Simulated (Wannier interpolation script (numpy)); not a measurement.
# Where the Berry curvature of MnPt₃ sits

MnPt₃ (space group Pm3̄m, No. 221), with a = 3.900 Å. The curvature comes from a PBE run with spin–orbit coupling in the unnamed code, interpolated by Wannier functions on 3 × 3 × 3 k-points. The map shows the z component of the Berry curvature of the filled states on the plane through Γ at right angles to y, over one repeat of the reciprocal lattice. x, y and z run along the cube edges. The majority spins point along +z; turning them round would reverse the colours.

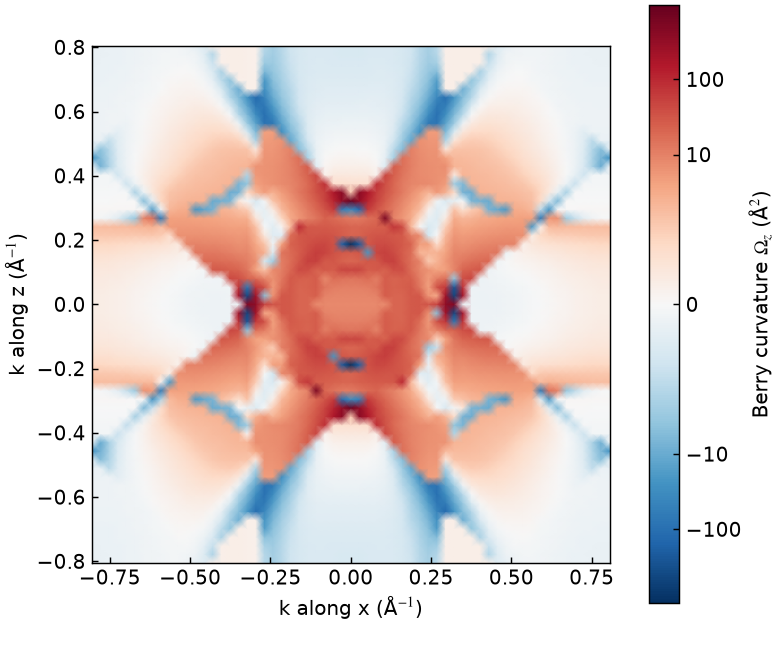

The curvature is very uneven: 2 % of the points hold half of its total size. Sampled on 61 × 61 points, the values run from −961 to 846 Å², and the colour scale is logarithmic away from zero. The points lie 0.027 Å⁻¹ apart; finer structure doesn't show, so thin lines can break up into dashes, and the extremes depend on the spacing. Large values arise where a filled and an empty band nearly touch. Sums over the zone, such as the Hall conductivity, therefore need dense meshes.

Unless a measurement is named, the values are calculated.

Cost of the run (Wannier interpolation script, sums over meshes up to 63×63×63, PBE, spin-orbit, MnPt3, 4 atoms, k-mesh 3×3×3, cutoff 910 eV): 6.1 min of wall time on 8 threads of Arm Neoverse N1, shared host. The earlier runs whose files it reads are not counted.
